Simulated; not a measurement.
# How ZrS₂ expands on heating

ZrS₂ in the trigonal space group P3̄m1, a = 3.595 Å and c = 5.653 Å. Computed with LDA phonons from the program in the quasi-harmonic approximation.

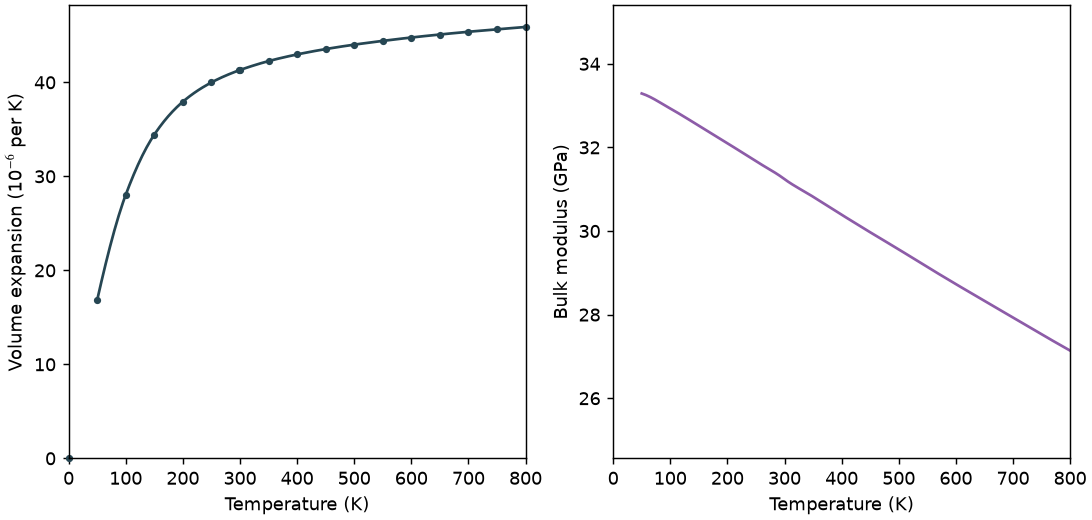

At 300 K the volume grows by 41.3 × 10⁻⁶ per kelvin. The bulk modulus falls from 33 GPa near 0 K to 27 GPa at 800 K. These are quasi-harmonic values: phonons at several cell sizes and shapes, no other anharmonic effects.

Measured cost: 2.3 min on 1 × NVIDIA GB200 (shared by up to 2 runs) with 18 threads of Arm Neoverse V2, shared host (DFPT phonons and thermal expansion, LDA, ZrS2, 3 atoms, k-mesh 12×12×6, cutoff 487.2 eV, q-mesh 3×3×2).
